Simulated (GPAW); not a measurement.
# Core-hole calculation of the Mg K edge in MgSe (P6_3mc), part 2 of 3

Aim: the near-edge shape at the Mg K edge of MgSe (P6_3mc), and what the core hole does to it.

GPAW 26.7.0; X-ray absorption from dipole matrix elements to empty bands, plane-wave PAW LDA.

So far. Step 2 (Ground state of the crystal): The mesh shows a gap of 2.41 eV, so the hole is first treated in a charged cell, without the excited electron. Step 3 (Spectrum without a core hole, Mg atom 3): Main maxima below 24 eV (height): 2.1 eV (0.72), 4.8 eV (1.66), 7.2 eV (1.34), 11.0 eV (1.27), 13.6 eV (1.10) and 17.1 eV (1.03). A K edge sees empty p states on the absorber.

### Step 5. Spectrum with FCH, Mg atom 3

The holes are 7.3 Å apart. In GPAW the data set carries the hole's charge, so charge=0 means a charged cell and charge=-1 a neutral one. The excited electron is left out and a uniform background balances the charge. After the field has converged, empty bands are computed with the density fixed and the dipole matrix elements are summed.

xas.py

```python
import numpy as np
from ase import Atoms
from ase.parallel import parprint, paropen
from gpaw import GPAW, PW, FermiDirac, Mixer, MixerDif, setup_paths
from gpaw.test import gen
setup_paths.insert(0, '.')
gen('Mg', name='fch1s', xcname='LDA', corehole=(1, 0, 1), write_xml=True)
from gpaw.mpi import world
world.barrier()

atoms = Atoms('Se6Mg6',
    cell=[[6.33220082, 3.65589785, 0],
     [6.33220082, -3.65589785, 0],
     [-4.22146721, 0, -6.81671783]],
    scaled_positions=[[0.20777075, 0.54110408, 0.62331224],
     [0.54110408, 0.87443741, 0.62331224],
     [0.87443741, 0.20777075, 0.62331224],
     [0.04110408, 0.70777075, 0.12331224],
     [0.37443741, 0.04110408, 0.12331224],
     [0.70777075, 0.37443741, 0.12331224],
     [0.00056259, 0.33389592, 0.00168776],
     [0.33389592, 0.66722925, 0.00168776],
     [0.66722925, 0.00056259, 0.00168776],
     [0.16722925, 0.83389592, 0.50168776],
     [0.50056259, 0.16722925, 0.50168776],
     [0.83389592, 0.50056259, 0.50168776]],
    pbc=True)
atoms.calc = calc = GPAW(legacy_gpaw=True, mode=PW(430), xc='LDA', setups={6: 'fch1s'},
    kpts={'size': (3, 3, 3), 'gamma': True}, occupations=FermiDirac(0.02),
    charge=0, mixer=Mixer(0.1, 5, 50), maxiter=150,
    convergence={'density': 0.0001}, txt='scf.txt')
energy = atoms.get_potential_energy() + calc.get_reference_energy()
ef = calc.get_fermi_level()
out = dict(energy=energy, fermi=ef, forces=atoms.get_forces().tolist())
parprint(f'all-electron energy {energy:.4f} eV, Fermi level {ef:.4f} eV')
ev = np.array([[calc.get_eigenvalues(k, s) for k in range(len(calc.get_ibz_k_points()))] for s in range(calc.get_number_of_spins())])
out['homo'], out['lumo'], out['counts'] = ev[ev < ef].max(), ev[ev > ef].min(), sorted(set((ev < ef).sum((0, 2)).tolist()))
out['filled'] = (ev[:, 0] < ef).sum(1).tolist()

from ase.units import Ha
from gpaw.xas import dipole_matrix_elements
nb = int(calc.get_number_of_electrons() / 2) + 190
top, nb = nb, nb + 8 + nb // 12
nscf = calc.fixed_density(kpts={'size': (4, 4, 4), 'gamma': True}, nbands=nb,
    convergence={'bands': top, 'eigenstates': 1e-5}, maxiter=60, txt='nscf.txt')
cell = atoms.cell.array
ops = [cell.T @ U.T @ np.linalg.inv(cell.T) for U in nscf.wfs.kd.symmetry.op_scc]
filled = [48]  # bands filled in the ground state, by spin
E = np.arange(-6, 34, 0.1)
fwhm = np.interp(E, [4, 25], [0.9, 3.5])
Y, X, zero, highest = 0, 0, 1e9, 1e9
for spin in range(nscf.get_number_of_spins()):
    wfs = nscf.wfs
    A = dipole_matrix_elements(wfs.setups[6])
    eps = np.zeros((wfs.kd.nibzkpts, nb))
    d = np.zeros((3, A.shape[1], wfs.kd.nibzkpts, nb), complex)
    for kpt in wfs.kpt_u:
        if kpt.s == spin and 6 in kpt.P_ani:
            eps[kpt.k] = kpt.eps_n * Ha
            d[:, :, kpt.k] = (kpt.weight * wfs.nspins / 2) ** 0.5 * np.inner(A, kpt.P_ani[6])
    world.sum(eps)
    world.sum(d)
    T = np.einsum('amkn,bmkn->abkn', d, d.conj()).real
    T = sum(np.einsum('ai,ijkn,bj->abkn', R, T, R) for R in ops) / len(ops)
    empty = np.ones_like(eps, bool) & (np.arange(nb) >= filled[spin])
    zero, highest = min(zero, eps[empty].min()), min(highest, eps[:, top - 1].min())
    lines = [(eps, T, empty)] if spin == 0 else lines + [(eps, T, empty)]
for eps, T, empty in lines:
    f = np.einsum('aakn->akn', T).reshape(3, -1)
    x = eps.ravel() - zero
    w = np.interp(x, E, fwhm) / 2.35482
    g = np.exp(-0.5 * ((E[:, None] - x) / w) ** 2) / (w * (2 * np.pi) ** 0.5)
    Y = Y + (f * empty.ravel()) @ g.T
    X = X + (f * ~empty.ravel()) @ g.T
out.update(E=E.round(2).tolist(), xas=Y.tolist(), xes=X.tolist(), zero=zero, valid=highest - zero, nk=len(eps), nb=nb)
for i in range(0, len(E), 10):
    parprint(f'{E[i]:7.2f}', *(f'{v:10.3e}' for v in Y[:, i]))
import json
with paropen('out.json', 'w') as f:
    json.dump(out, f)
```

Launch:

```
$ OMP_NUM_THREADS=1 mpirun -n 4 gpaw python xas.py
```

Numbers of over 12 decimals in the logs are rounded to 6 here.

Log:

```text
Input parameters:
  convergence: {density: 0.0001}
  kpts: {gamma: True,
         size: (3, 3, 3)}
  maxiter: 150
  mixer: {backend: pulay,
          beta: 0.1,
          method: separate,
          nmaxold: 5,
          weight: 50}
  mode: {ecut: 430.0,
         name: pw}
  occupations: {fixmagmom: False,
                name: fermi-dirac,
                width: 0.02}
  setups: {6: fch1s}

Initialize ...

[... PAW data sets ...]

Reference energy: -427350.627987  # eV

Spin-paired calculation

[... convergence settings ...]
Symmetries present (total): 1
  [... symmetry matrices ...]

27 k-points: 3 x 3 x 3 Monkhorst-Pack grid
14 k-points in the irreducible part of the Brillouin zone
       k-points in crystal coordinates                weights
   0:     0.00000000    0.00000000    0.00000000          1/27
   1:     0.00000000    0.00000000    0.33333333          2/27
   2:     0.00000000    0.33333333   -0.33333333          2/27
   3:     0.00000000    0.33333333    0.00000000          2/27
   4:     0.00000000    0.33333333    0.33333333          2/27
   5:     0.33333333   -0.33333333   -0.33333333          2/27
   6:     0.33333333   -0.33333333    0.00000000          2/27
   7:     0.33333333   -0.33333333    0.33333333          2/27
   8:     0.33333333    0.00000000   -0.33333333          2/27
   9:     0.33333333    0.00000000    0.00000000          2/27
          ...
  13:     0.33333333    0.33333333    0.33333333          2/27

Wave functions: Plane wave expansion
  Cutoff energy: 430.000 eV
  Number of coefficients (min, max): 6374, 6449
  Pulay-stress correction: 0.000000 eV/Ang^3 (de/decut=0.000000)
  Using FFTW library
  Wavefunction extrapolation:
    Improved wavefunction reuse through dual PAW basis

Occupation numbers: Fermi-Dirac:
  width: 0.0200  # eV

Eigensolver
   Davidson(niter=2)

Densities:
  Coarse grid: 35*35*40 grid
  Fine grid: 70*70*80 grid
  Total Charge: 1.000000

Density mixing:
  Method: separate
  Backend: pulay
  Linear mixing parameter: 0.1
  old densities: 5
  Width of damping distribution: 1.1
  Damping of long wavelength oscillations: 50

[... Hamiltonian set-up ...]
Number of atoms: 12
Number of atomic orbitals: 72
Number of bands in calculation: 62
Number of valence electrons: 96
Bands to converge: occupied

... initialized

Initializing position-dependent things.

Density initialized from atomic densities
Creating initial wave functions:
  62 bands from LCAO basis set

               Mg
         Se        Se
        Mg        Mg
            Se
         Mg        Mg
               Se
            Mg
        Se        Se

Atomic positions and initial magnetic moments

Positions:
   0 Se     2.110734   -1.218633   -4.248944    ( 0.0000,  0.0000,  0.0000)
   1 Se     6.332201   -1.218633   -4.248944    ( 0.0000,  0.0000,  0.0000)
   2 Se     4.221467    2.437265   -4.248944    ( 0.0000,  0.0000,  0.0000)
   3 Se     4.221467   -2.437265   -0.840585    ( 0.0000,  0.0000,  0.0000)
   4 Se     2.110734    1.218633   -0.840585    ( 0.0000,  0.0000,  0.0000)
   5 Se     6.332201    1.218633   -0.840585    ( 0.0000,  0.0000,  0.0000)
   6 Mg     2.110734   -1.218633   -0.011505    ( 0.0000,  0.0000,  0.0000)
   7 Mg     6.332201   -1.218633   -0.011505    ( 0.0000,  0.0000,  0.0000)
   8 Mg     4.221467    2.437265   -0.011505    ( 0.0000,  0.0000,  0.0000)
   9 Mg     4.221467   -2.437265   -3.419864    ( 0.0000,  0.0000,  0.0000)
  10 Mg     2.110734    1.218633   -3.419864    ( 0.0000,  0.0000,  0.0000)
  11 Mg     6.332201    1.218633   -3.419864    ( 0.0000,  0.0000,  0.0000)

Unit cell:
           periodic     x           y           z      points  spacing
  1. axis:    yes    6.332201    3.655898    0.000000    35     0.1728
  2. axis:    yes    6.332201   -3.655898    0.000000    35     0.1728
  3. axis:    yes   -4.221467    0.000000   -6.816718    40     0.1704

  Lengths:   7.311796   7.311796   8.018006
  Angles:  117.126781 117.126781  60.000000

Effective grid spacing dv^(1/3) = 0.1861

iter:   1   -64.585471
iter:   2   -63.536045   -1.01  -1.13
iter:   3   -62.156429   -0.92  -1.20
iter:   4   -62.071678   -1.90  -1.50
iter:   5   -62.057496   -2.24  -1.63
iter:   6   -62.051882c  -2.40  -1.93
iter:   7   -62.028717c  -3.50  -2.26
iter:   8   -62.029009c  -4.30  -2.95
iter:   9   -62.028025c  -4.53  -2.91
iter:  10   -62.028007c  -5.37  -3.47
iter:  11   -62.027990c  -5.74  -3.54
iter:  12   -62.027987c  -6.09  -3.80
iter:  13   -62.027987c  -6.77  -3.95
iter:  14   -62.027985c  -6.63  -4.02c
iter:  15   -62.027985c  -7.41c -4.65c

Converged after 15 iterations.

Dipole moment: (-7.265742, 0.099418, 12.927777) |e|*Ang

Energy contributions relative to reference atoms: (reference = -427350.627987)

Kinetic:        +26.648233
Potential:      -37.051866
External:        +0.000000
XC:             -50.933972
Entropy (-ST):   -0.000000
Local:           -0.690380
SIC:             +0.000000
--------------------------
Free energy:    -62.027985
Extrapolated:   -62.027985

Showing only first 2 kpts
 Kpt  Band  Eigenvalues  Occupancy
  0    46      1.93602    2.00000
  0    47      1.93602    2.00000
  0    48      3.79354    0.00000
  0    49      5.36724    0.00000

  1    46      1.87216    2.00000
  1    47      1.87746    2.00000
  1    48      4.68740    0.00000
[...]
Fermi level: 2.39224

Gap: 1.858 eV
Transition (v -> c):
  (s=0, k=0, n=47, [0.00, 0.00, 0.00]) -> (s=0, k=0, n=48, [0.00, 0.00, 0.00])
No difference between direct/indirect transitions

Forces in eV/Ang:
  0 Se   -0.00000   -0.00000   -0.00099
  1 Se    0.00000    0.00000    0.07922
  2 Se   -0.00000    0.00000   -1.01635
  3 Se   -0.91968    0.47894    0.29346
  4 Se    0.04506   -1.03593    0.29346
  5 Se    0.87461    0.55699    0.29346
  6 Mg   -0.00000    0.00000    0.11481
  7 Mg    0.00000   -0.00000    0.43001
  8 Mg   -0.00000    0.00000    0.47416
  9 Mg   -0.05760    0.31441   -0.32042
 10 Mg   -0.24349   -0.20708   -0.32042
 11 Mg    0.30108   -0.10733   -0.32042
Scalar-relativistic atomic LDA calculation for Mg (Magnesium, Z=12)
Core hole in 1s state (1s occupation: 1.0)
450 radial gridpoints.
|------------------------------------------------|
|------------------------------------------------|
[... the atom generator's iteration count ...]

Energy contributions:
-------------------------
Kinetic:     +150.936470
XC:           -12.517816
Potential:   -289.511143
-------------------------
Total:       -151.092490

state      eigenvalue         ekin         rmax
-----------------------------------------------
1s^1.0 :   -50.674449    69.724812        0.084
2s^2.0 :    -4.035788    10.031038        0.518
2p^6.0 :    -2.903993     9.772171        0.430
3s^2.0 :    -0.536168     1.258278        2.050
3p^0.0 :    -0.343172     0.932201        2.381
-----------------------------------------------
(units: Bohr and Hartree)

Generating PAW setup
Kinetic energy of the core from tauc = 69.854286
Cutoffs:
rc(s)=2.060
rc(p)=2.050
rc(d)=1.960
rc(vbar)=2.000
rc(comp)=1.950
rc(nct)=2.060

Kinetic energy of the core states: 69.724812
Charge: 1.0
Core electrons: 1.0
Valence electrons: 10.0
Pseudo-core charge: 0.000000
Shape function alpha=2.630
Pseudo-electron charge 2.585279
state    eigenvalue         norm
--------------------------------
2s(2) :    -4.035788     0.092931
3s(2) :    -0.536168     1.052414
2p(6) :    -2.903993     0.049098
3p(0) :    -0.343172     1.000690
*d    :     0.000000
--------------------------------

Diagonalizing with gridspacing h=0.050

state   all-electron     PAW
-------------------------------
2s:      -4.035788    -4.036322
2p:      -2.903993    -2.904657
*d:                   -0.118527
*f:                   -0.020612
-------------------------------
all-electron energy -427412.6560 eV, Fermi level 2.3922 eV
[...]
31.00  6.143e-06  6.143e-06  5.676e-06
  32.00  5.970e-06  5.970e-06  6.321e-06
  33.00  5.771e-06  5.771e-06  7.023e-06
```

The job ended after 8 min (4 MPI ranks of Arm Neoverse V2, shared host; peak memory 0.72 GiB; 32 min of CPU time).

The Mg K spectrum, Mg atom 3, full core hole (charged cell) (energy from the lowest empty level; intensity scaled to a mean of 1 over the first 20 eV; polarised curves are means over the symmetry-equivalent atoms):

```
E (eV)  isotropic  ε ⊥ c  ε ∥ c
  -2.0       0.00   0.00   0.00
  -0.5       0.00   0.00   0.00
   1.0       0.18   0.18   0.17
   2.5       2.40   2.31   2.57
   4.0       1.88   1.94   1.76
   5.5       1.19   1.19   1.20
   7.0       1.01   0.96   1.11
   8.5       0.89   0.85   0.95
  10.0       0.91   0.93   0.86
  11.5       0.98   1.04   0.87
  13.0       0.74   0.72   0.78
  14.5       0.75   0.70   0.86
  16.0       0.82   0.81   0.84
  17.5       0.76   0.80   0.67
  19.0       0.70   0.73   0.63
  20.5       0.68   0.68   0.67
  22.0       0.65   0.62   0.70
  23.5       0.59   0.56   0.66
  25.0       0.56   0.55   0.60
  26.5       0.59   0.60   0.56
  28.0       0.63   0.65   0.58
  29.5       0.63   0.66   0.58
  31.0       0.63   0.65   0.60
```

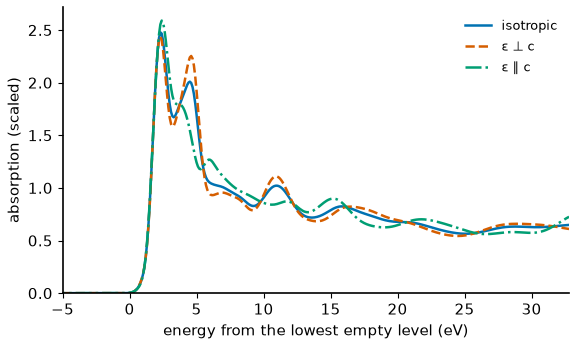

The Mg K edge, Mg atom 3, full core hole (charged cell): main maxima at 2.3, 4.5 and 11.0 eV.

Main maxima below 24 eV (height): 2.3 eV (2.48), 4.5 eV (2.01), 11.0 eV (1.02) and 15.8 eV (0.82). 

The hole costs E(hole) − E(ground) = 1304.73 eV, and the lowest empty level of the hole cell on the spectrum's mesh lies at 3.79 eV, which puts the zero at 1308.52 eV. One term is added: -12.89 eV, since the hole is spin-paired here and a spin-polarised one costs that much less in the free atom (computed apart). The photon energy is then 1295.63 eV. The tabulated edge of the element is 1303 eV. The functional and the charged cell's background leave an error in such absolute values: in the free atom LDA prices this hole 6.5 eV below PBE (computed apart), and PBE is itself good to a few eV.

### Step 6. Excitation energy, Mg atom 3

With the excited electron kept in the cell the system stays neutral, and the energy difference is an excitation energy by itself. In a small cell that electron takes up a good share of the lowest empty band, or all of one, which shifts the value from the true onset.

Changed against the first core-hole run: core hole to XCH, with the smearing that suits a partly filled band.

scf.py

```python
import numpy as np
from ase import Atoms
from ase.parallel import parprint, paropen
from gpaw import GPAW, PW, FermiDirac, Mixer, MixerDif, setup_paths
from gpaw.test import gen
setup_paths.insert(0, '.')
gen('Mg', name='fch1s', xcname='LDA', corehole=(1, 0, 1), write_xml=True)
from gpaw.mpi import world
world.barrier()

atoms = Atoms('Se6Mg6',
    cell=[[6.33220082, 3.65589785, 0],
     [6.33220082, -3.65589785, 0],
     [-4.22146721, 0, -6.81671783]],
    scaled_positions=[[0.20777075, 0.54110408, 0.62331224],
     [0.54110408, 0.87443741, 0.62331224],
     [0.87443741, 0.20777075, 0.62331224],
     [0.04110408, 0.70777075, 0.12331224],
     [0.37443741, 0.04110408, 0.12331224],
     [0.70777075, 0.37443741, 0.12331224],
     [0.00056259, 0.33389592, 0.00168776],
     [0.33389592, 0.66722925, 0.00168776],
     [0.66722925, 0.00056259, 0.00168776],
     [0.16722925, 0.83389592, 0.50168776],
     [0.50056259, 0.16722925, 0.50168776],
     [0.83389592, 0.50056259, 0.50168776]],
    pbc=True)
atoms.calc = calc = GPAW(legacy_gpaw=True, mode=PW(430), xc='LDA', setups={6: 'fch1s'},
    kpts={'size': (3, 3, 3), 'gamma': True}, occupations=FermiDirac(0.04),
    charge=-1, mixer=Mixer(0.1, 5, 50), maxiter=150,
    convergence={'density': 0.0001}, txt='scf.txt')
energy = atoms.get_potential_energy() + calc.get_reference_energy()
ef = calc.get_fermi_level()
out = dict(energy=energy, fermi=ef, forces=atoms.get_forces().tolist())
parprint(f'all-electron energy {energy:.4f} eV, Fermi level {ef:.4f} eV')
ev = np.array([[calc.get_eigenvalues(k, s) for k in range(len(calc.get_ibz_k_points()))] for s in range(calc.get_number_of_spins())])
out['homo'], out['lumo'], out['counts'] = ev[ev < ef].max(), ev[ev > ef].min(), sorted(set((ev < ef).sum((0, 2)).tolist()))
out['filled'] = (ev[:, 0] < ef).sum(1).tolist()
import json
with paropen('out.json', 'w') as f:
    json.dump(out, f)
```

Launch:

```
$ OMP_NUM_THREADS=1 mpirun -n 4 gpaw python scf.py
```

Log:

```text
Input parameters:
  charge: -1
  convergence: {density: 0.0001}
  kpts: {gamma: True,
         size: (3, 3, 3)}
  maxiter: 150
  mixer: {backend: pulay,
          beta: 0.1,
          method: separate,
          nmaxold: 5,
          weight: 50}
  mode: {ecut: 430.0,
         name: pw}
  occupations: {fixmagmom: False,
                name: fermi-dirac,
                width: 0.04}
  setups: {6: fch1s}

Initialize ...

[...]
2s(2) :    -4.035788     0.092931
3s(2) :    -0.536168     1.052414
2p(6) :    -2.903993     0.049098
3p(0) :    -0.343172     1.000690
*d    :     0.000000
--------------------------------

Diagonalizing with gridspacing h=0.050

state   all-electron     PAW
-------------------------------
2s:      -4.035788    -4.036322
2p:      -2.903993    -2.904657
*d:                   -0.118527
*f:                   -0.020612
-------------------------------
all-electron energy -427407.8394 eV, Fermi level 5.0892 eV
[key lines of the parts left out:]
Converged after 15 iterations.
Dipole moment: (-7.441874, 0.005812, 12.571959) |e|*Ang
Free energy:    -57.219852
Fermi level: 5.08920
```

It took 41 s on 4 MPI ranks; peak memory 0.3 GiB; 2.7 min of CPU time.

The total-energy difference is 1309.55 eV. With the free-atom term of -12.89 eV for this edge, the photon energy is 1296.66 eV.

### Step 7. Spectrum with HCH, Mg atom 3

The holes are 7.3 Å apart. The data set carries half a charge, which charge=0 leaves uncompensated but for the background. Half a hole is Slater's transition state, a compromise that weakens the attraction. After the field has converged, empty bands are computed with the density fixed and the dipole matrix elements are summed.

Changed against the first core-hole run: core hole from full to half.

Changes to xas.py since step 5:

```diff
@@ -6,3 +6,3 @@
 setup_paths.insert(0, '.')
-gen('Mg', name='fch1s', xcname='LDA', corehole=(1, 0, 1), write_xml=True)
+gen('Mg', name='hch1s', xcname='LDA', corehole=(1, 0, 0.5), write_xml=True)
 from gpaw.mpi import world
@@ -27,3 +27,3 @@
     pbc=True)
-atoms.calc = calc = GPAW(legacy_gpaw=True, mode=PW(430), xc='LDA', setups={6: 'fch1s'},
+atoms.calc = calc = GPAW(legacy_gpaw=True, mode=PW(430), xc='LDA', setups={6: 'hch1s'},
     kpts={'size': (3, 3, 3), 'gamma': True}, occupations=FermiDirac(0.02),
```

Launch:

```
$ OMP_NUM_THREADS=1 mpirun -n 4 gpaw python xas.py
```

Log:

```text
Input parameters:
  convergence: {density: 0.0001}
  kpts: {gamma: True,
         size: (3, 3, 3)}
  maxiter: 150
  mixer: {backend: pulay,
          beta: 0.1,
          method: separate,
          nmaxold: 5,
          weight: 50}
  mode: {ecut: 430.0,
         name: pw}
  occupations: {fixmagmom: False,
                name: fermi-dirac,
                width: 0.02}
  setups: {6: hch1s}

Initialize ...

[...]
*d    :     0.000000
--------------------------------

Diagonalizing with gridspacing h=0.050

state   all-electron     PAW
-------------------------------
2s:      -3.447792    -3.448351
2p:      -2.275196    -2.275972
*d:                   -0.027178
*f:                    0.026802
-------------------------------
all-electron energy -428079.7426 eV, Fermi level 2.4983 eV
[...]
32.00  6.462e-06  6.462e-06  6.495e-06
  33.00  6.292e-06  6.292e-06  7.358e-06
[key lines of the parts left out:]
Converged after 15 iterations.
Dipole moment: (-7.443494, 0.049592, 12.632473) |e|*Ang
Free energy:    -55.494802
Fermi level: 2.49826
```

Wall time 8 min (4 MPI ranks); peak memory 0.72 GiB; 32 min of CPU time.

```
E (eV)  first run  this run
  -2.0       0.00      0.00
  -1.0       0.00      0.00
   0.0       0.00      0.00
   1.0       0.18      0.15
   2.0       2.13      1.20
   3.0       1.79      1.08
   4.0       1.88      1.65
   5.0       1.70      1.78
   6.0       1.05      1.23
   7.0       1.01      1.18
   8.0       0.93      1.06
   9.0       0.84      0.92
  10.0       0.91      0.97
  11.0       1.02      1.17
  12.0       0.89      1.06
  13.0       0.74      0.87
  14.0       0.73      0.84
  15.0       0.79      0.89
  16.0       0.82      0.93
  17.0       0.78      0.89
  18.0       0.74      0.85
  19.0       0.70      0.80
  20.0       0.68      0.77
  21.0       0.67      0.76
  22.0       0.65      0.74
  23.0       0.61      0.69
  24.0       0.58      0.65
  25.0       0.56      0.62
  26.0       0.58      0.62
  27.0       0.60      0.65
  28.0       0.63      0.67
  29.0       0.63      0.68
  30.0       0.63      0.67
  31.0       0.63      0.67
  32.0       0.64      0.69
```

Against the first run the r.m.s. difference is 26 %. Another feature, at 4.6 eV (2.02), becomes the highest below 16 eV; the one at 2.3 eV (2.48) is now at 2.2 eV (1.28).

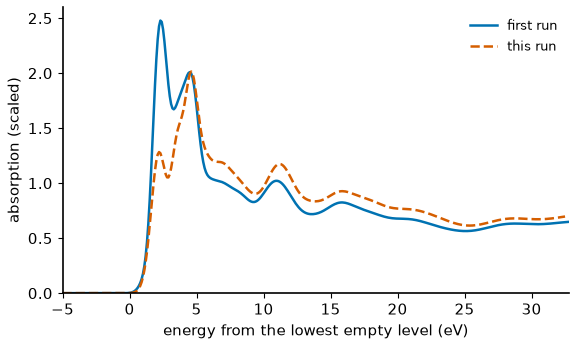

The effect of the change (core hole from full to half).

(Part 2 of 3 ends here.)

[Banner, clock and machine lines of the logs are left out without a mark of their own.]

[Logs are printed without paths, hosts, clocks, repeated set-up lines and the standing remarks that a program may print on its own settings, such as how far it seeks lower states.]

[Hosts, paths, dates, database ids (printed as entryN), source tags and the programs' standing remarks are cut or masked in the printed files.]

[Lists of maxima count a maximum above −3 eV only where it reaches 4 % of the highest in the window and stands out from its surroundings by 2 % of it (1.5 % where it reaches 55 %); shoulders and weaker maxima are passed over, and of the rest the first, up to two pre-edge ones and the few strongest are named.]
